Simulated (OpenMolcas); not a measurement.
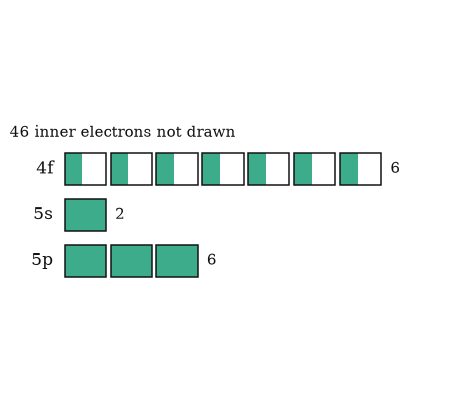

Fig. 1: The outer shells of the leading configuration of the lowest level: a box for each of the 2l + 1 orbitals, shaded by the share of the shell that is filled, with the electron count at the right.

Multiconfigurational calculation for Eu³⁺ (part 1 of 2)

System: Eu³⁺, among 6 point charges of −1.5 e at 2.77 Å, octahedron (Oh), whose field is part of the energies.
Method: state-averaged CASSCF, active space 6 electrons in the shell 4f, basis ANO-RCC-VTZP, DKH2 scalar Hamiltonian, spin-orbit coupling by RASSI with atomic mean-field integrals (OpenMolcas).

### Input
```
&GATEWAY
Coord
1

Eu 0.0 0.0 0.0
Basis=ANO-RCC-VTZP
Group=XYZ
NoMove
AngMom=0.0 0.0 0.0
AMFI
XField
3 Angstrom 0
2.770000 0.000000 0.000000 -1.500000
0.000000 2.770000 0.000000 -1.500000
0.000000 0.000000 2.770000 -1.500000
&SEWARD
&RASSCF
FileOrb=start.orb
Symmetry=1
Spin=7
nActEl=6 0 0
Inactive=15 12
Ras2=0 7
CIRoot=7 7 1
SDav=7
CIMx=300
Iter=120 100
PrWF=0.3
OrbListing=Nothing
MaxOrb=0
>>> COPY $Project.JobIph JOB001
&RASSCF
FileOrb=start.orb
Symmetry=1
Spin=5
nActEl=6 0 0
Inactive=15 12
Ras2=0 7
CIRoot=140 140 1
SDav=140
CIMx=300
Iter=120 100
PrWF=0.3
OrbListing=Nothing
MaxOrb=0
CIOnly
>>> COPY $Project.JobIph JOB002
&RASSCF
FileOrb=start.orb
Symmetry=1
Spin=3
nActEl=6 0 0
Inactive=15 12
Ras2=0 7
CIRoot=162 162 1
SDav=588
CIMx=300
Iter=120 100
PrWF=0.3
OrbListing=Nothing
MaxOrb=0
CIOnly
>>> COPY $Project.JobIph JOB003
&RASSI
NrOfJobIphs=3 7 77 3
1 2 3 4 5 6 7
1 2 3 4 5 6 7 8 9 10 11 12 13 14 15 16 17 18 19 20 21 22 23 24 25 26 27
28 29 30 31 32 33 34 35 36 37 38 39 40 41 42 43 44 45 46 47 48 49 50 51
52 53 54 55 56 57 58 59 60 61 62 63 64 65 66 67 68 69 70 71 72 73 74 75
76 77
1 2 3
IphNames
JOB001
JOB002
JOB003
EJob
SpinOrbit
DIPRint=1.0
SOCoupling=1000.0
Subsets=2
Property=9
'ANGMOM' 1 'ANGMOM' 2 'ANGMOM' 3 'MLTPL  1' 1 'MLTPL  1' 2 'MLTPL  1' 3
'AMFI' 1 'AMFI' 2 'AMFI' 3
SOProperty=3
'ANGMOM' 1 'ANGMOM' 2 'ANGMOM' 3
```

The file start.orb holds starting orbitals from an earlier step. A driver script formed the levels outside the program, from RASSI's spin-orbit matrix and the active-space energies, averaged over the components of each term or state.

Hardware: 1 thread of Arm Neoverse V2, 24 GiB of memory available, shared host.

Command:
```bash
OMP_NUM_THREADS=1 MOLCAS_MEM=2252 MOLCAS_PROJECT=a pymolcas a.inp > a.log  # once for each step of the input, in one work folder
```

### Output (extracts)
```
--- SEWARD ---
Basis set label: EU.ANO-RCC...8S7P5D3F2G1H.

      Electronic valence basis set:
      ------------------
      Associated Effective Charge  63.000000 au
      Associated Actual Charge     63.000000 au
      Nuclear Model: Point charge

      Shell  nPrim  nBasis  Cartesian Spherical Contaminant
         s      25       8        X
         p      22       7        X
         d      15       5                 X
         f      11       3                 X
         g       4       2                 X
         h       2       1                 X
                  Relativistic Douglas-Kroll-Hess integrals:
                    - DKH order of Hamiltonian: 2
                    - DKH order of Properties : 0
                  Atomic mean-field integrals
--- RASSCF ---
Wave function specifications:
      -----------------------------

      Number of closed shell electrons          54
      Number of electrons in active shells       6
      Max number of holes in RAS1 space          0
      Max nr of electrons in RAS3 space          0
      Number of inactive orbitals               27
      Number of active orbitals                  7
      Number of secondary orbitals              70
      Spin quantum number                      3.0
      State symmetry                             1
Orbital specifications:
      -----------------------

      Symmetry species                           1   2
                                                ag  au
      Frozen orbitals                            0   0
      Inactive orbitals                         15  12
      Active orbitals                            0   7
      RAS1 orbitals                              0   0
      RAS2 orbitals                              0   7
      RAS3 orbitals                              0   0
      Secondary orbitals                        36  34
      Deleted orbitals                           0   0
      Number of basis functions                 51  53
      Number of CSFs                             7
      Number of root(s) required                 7
      Iter CI   SX   CI       RASSCF       Energy    max ROT     max BLB   max BLB  Level Ln srch  Step   QN
          iter iter root      energy       change     param      element    value   shift minimum  type update
 Nr of preliminary CI iterations:   1
      Total energies have been shifted. Add               -10000.00 au
        1   1   12    0  -838.52530643    0.00E+00  -8.45E-02   10  23 2 -2.96E-01*  0.00   0.00    SX    NO
        2   1   14    0  -838.62034395   -9.50E-02*  7.72E-02   15  18 1  1.78E-01*  0.25   0.00    SX    NO
        3   1   13    0  -838.65044468   -3.01E-02* -6.54E-02    8  24 2  1.34E-01*  0.00   0.00    SX    NO
        4   1   14    0  -838.65973484   -9.29E-03*  5.99E-02   15  18 1  1.16E-01*  0.19   0.00    SX    NO
        5   1   13    0  -838.66923470   -9.50E-03*  2.37E-02   15  18 1 -9.41E-02*  0.00   0.55    LS   YES
        6   1   13    0  -838.69144489   -2.22E-02* -4.64E-03    8  24 2  1.30E-02*  0.04   1.14    QN   YES
        7   1   10    0  -838.69180819   -3.63E-04*  2.28E-03   16  22 2  7.92E-04*  0.05   0.94    QN   YES
        8   1    9    0  -838.69181159   -3.40E-06*  2.30E-03   16  22 2 -7.61E-04*  0.05   0.59    SX   YES
        9   1    9    0  -838.69181118    4.10E-07*  1.77E-03   16  22 2  8.40E-04*  0.05   0.49    SX   YES
       10   1    8    0  -838.69181453   -3.35E-06*  5.65E-04   16  22 2 -3.95E-04*  0.05   0.68    QN   YES
       11   1    6    0  -838.69181544   -9.13E-07*  1.35E-05   14  37 2  1.55E-05   0.05   1.00    QN   YES
       12   1    5    0  -838.69181544   -4.42E-10  -4.38E-06   14  37 2 -6.84E-06   0.05   0.68    QN   YES
      Convergence after 12 iterations
       13   1    5    0  -838.69181544   -1.20E-10  -4.38E-06    9  28 2 -9.59E-08   0.05   0.68    QN   YES
      Natural orbitals and occupation numbers for root  1
      sym 2:   1.000000   1.000000   1.000000  -0.000000   1.000000   1.000000   1.000000
      Natural orbitals and occupation numbers for root  2
      sym 2:   1.000000   1.000000   1.000000   1.000000   0.000000   1.000000   1.000000
      Natural orbitals and occupation numbers for root  3
      sym 2:   1.000000   1.000000   0.000000   1.000000   1.000000   1.000000   1.000000
::    RASSCF root number  1 Total energy: -10838.69227645
::    RASSCF root number  2 Total energy: -10838.69227645
::    RASSCF root number  3 Total energy: -10838.69227645
::    RASSCF root number  4 Total energy: -10838.69162652
::    RASSCF root number  5 Total energy: -10838.69162652
::    RASSCF root number  6 Total energy: -10838.69162652
::    RASSCF root number  7 Total energy: -10838.69099917
--- RASSCF ---
Wave function specifications:
      -----------------------------

      Number of closed shell electrons          54
      Number of electrons in active shells       6
      Max number of holes in RAS1 space          0
      Max nr of electrons in RAS3 space          0
      Number of inactive orbitals               27
      Number of active orbitals                  7
      Number of secondary orbitals              70
      Spin quantum number                      2.0
      State symmetry                             1
Orbital specifications:
      -----------------------

      Symmetry species                           1   2
                                                ag  au
      Frozen orbitals                            0   0
      Inactive orbitals                         15  12
      Active orbitals                            0   7
      RAS1 orbitals                              0   0
      RAS2 orbitals                              0   7
      RAS3 orbitals                              0   0
      Secondary orbitals                        36  34
      Deleted orbitals                           0   0
      Number of basis functions                 51  53
      Number of CSFs                           140
      Number of root(s) required               140
      Iter CI   SX   CI       RASSCF       Energy    max ROT     max BLB   max BLB  Level Ln srch  Step   QN
          iter iter root      energy       change     param      element    value   shift minimum  type update
 Nr of preliminary CI iterations:   1
        1   1    0    0-10838.46886155    0.00E+00   0.00E+00   14  30 2 -1.79E-02*  0.00   0.00    SX    NO
      Natural orbitals and occupation numbers for root  1
      sym 2:   0.773380   0.912186   0.818460   0.779132   0.907175   0.925002   0.884665
      Natural orbitals and occupation numbers for root  2
      sym 2:   0.925015   0.912303   0.779137   0.773385   0.907054   0.818459   0.884647
      Natural orbitals and occupation numbers for root  3
      sym 2:   0.772591   0.888870   0.908729   0.922998   0.772588   0.908725   0.825499
::    RASSCF root number  1 Total energy: -10838.58149232
::    RASSCF root number  2 Total energy: -10838.58149232
::    RASSCF root number  3 Total energy: -10838.58149232
::    RASSCF root number  4 Total energy: -10838.58131592
::    RASSCF root number  5 Total energy: -10838.58131592
::    RASSCF root number  6 Total energy: -10838.56604393
::    RASSCF root number  7 Total energy: -10838.56604393
::    RASSCF root number  8 Total energy: -10838.56604393
::    RASSCF root number  9 Total energy: -10838.56598134
::    RASSCF root number 10 Total energy: -10838.56598134
::    RASSCF root number 11 Total energy: -10838.56579417
::    RASSCF root number 12 Total energy: -10838.56579417
::    RASSCF root number 13 Total energy: -10838.56579417
::    RASSCF root number 14 Total energy: -10838.56552986
::    RASSCF root number 15 Total energy: -10838.56552986
::    RASSCF root number 16 Total energy: -10838.56552986
::    RASSCF root number 17 Total energy: -10838.56496534
::    RASSCF root number 18 Total energy: -10838.56496533
::    RASSCF root number 19 Total energy: -10838.56493669
::    RASSCF root number 20 Total energy: -10838.56493669
::    RASSCF root number 21 Total energy: -10838.56493668
::    RASSCF root number 22 Total energy: -10838.56488934
::    RASSCF root number 23 Total energy: -10838.55999255
::    RASSCF root number 24 Total energy: -10838.55987236
::    RASSCF root number 25 Total energy: -10838.55987236
::    RASSCF root number 26 Total energy: -10838.55987236
::    RASSCF root number 27 Total energy: -10838.55978399
::    RASSCF root number 28 Total energy: -10838.55978399
::    RASSCF root number 29 Total energy: -10838.55944372
::    RASSCF root number 30 Total energy: -10838.55944372
--- RASSCF ---
Wave function specifications:
      -----------------------------

      Number of closed shell electrons          54
      Number of electrons in active shells       6
      Max number of holes in RAS1 space          0
      Max nr of electrons in RAS3 space          0
      Number of inactive orbitals               27
      Number of active orbitals                  7
      Number of secondary orbitals              70
      Spin quantum number                      1.0
      State symmetry                             1
Orbital specifications:
      -----------------------

      Symmetry species                           1   2
                                                ag  au
      Frozen orbitals                            0   0
      Inactive orbitals                         15  12
      Active orbitals                            0   7
      RAS1 orbitals                              0   0
      RAS2 orbitals                              0   7
      RAS3 orbitals                              0   0
      Secondary orbitals                        36  34
      Deleted orbitals                           0   0
      Number of basis functions                 51  53
      Number of CSFs                           588
      Number of root(s) required               162
      Iter CI   SX   CI       RASSCF       Energy    max ROT     max BLB   max BLB  Level Ln srch  Step   QN
          iter iter root      energy       change     param      element    value   shift minimum  type update
 Nr of preliminary CI iterations:   1
        1   1    0    0-10838.46133994    0.00E+00   0.00E+00   14  30 2 -1.94E-02*  0.00   0.00    SX    NO
      Natural orbitals and occupation numbers for root  1
      sym 2:   0.864847   0.859651   0.850228   0.846645   0.850613   0.861924   0.866092
      Natural orbitals and occupation numbers for root  2
      sym 2:   0.867682   0.849084   0.864080   0.850696   0.847351   0.860835   0.860273
      Natural orbitals and occupation numbers for root  3
      sym 2:   0.850334   0.860612   0.867206   0.847141   0.849698   0.864514   0.860495
::    RASSCF root number  1 Total energy: -10838.48817255
::    RASSCF root number  2 Total energy: -10838.48817255
::    RASSCF root number  3 Total energy: -10838.48817255
::    RASSCF root number  4 Total energy: -10838.48282487
::    RASSCF root number  5 Total energy: -10838.48282487
::    RASSCF root number  6 Total energy: -10838.48282487
::    RASSCF root number  7 Total energy: -10838.48281558
::    RASSCF root number  8 Total energy: -10838.48281558
::    RASSCF root number  9 Total energy: -10838.48281558
::    RASSCF root number 10 Total energy: -10838.48277580
::    RASSCF root number 11 Total energy: -10838.48274704
::    RASSCF root number 12 Total energy: -10838.48274704
::    RASSCF root number 13 Total energy: -10838.48274704
::    RASSCF root number 14 Total energy: -10838.48273518
::    RASSCF root number 15 Total energy: -10838.48273518
::    RASSCF root number 16 Total energy: -10838.48272158
::    RASSCF root number 17 Total energy: -10838.48272158
::    RASSCF root number 18 Total energy: -10838.48272158
::    RASSCF root number 19 Total energy: -10838.48258634
::    RASSCF root number 20 Total energy: -10838.48258634
::    RASSCF root number 21 Total energy: -10838.48258634
::    RASSCF root number 22 Total energy: -10838.48258472
::    RASSCF root number 23 Total energy: -10838.48258472
::    RASSCF root number 24 Total energy: -10838.48258298
::    RASSCF root number 25 Total energy: -10838.48258298
::    RASSCF root number 26 Total energy: -10838.48258298
::    RASSCF root number 27 Total energy: -10838.47861084
::    RASSCF root number 28 Total energy: -10838.47857966
::    RASSCF root number 29 Total energy: -10838.47857966
::    RASSCF root number 30 Total energy: -10838.47857966
```

(Continued in part 2.) Outcome of the run: converged.

Time and hardware: the OpenMolcas run behind this took 57 s of wall time on one thread of Arm Neoverse V2. The machine was shared with other jobs, which can slow a run.
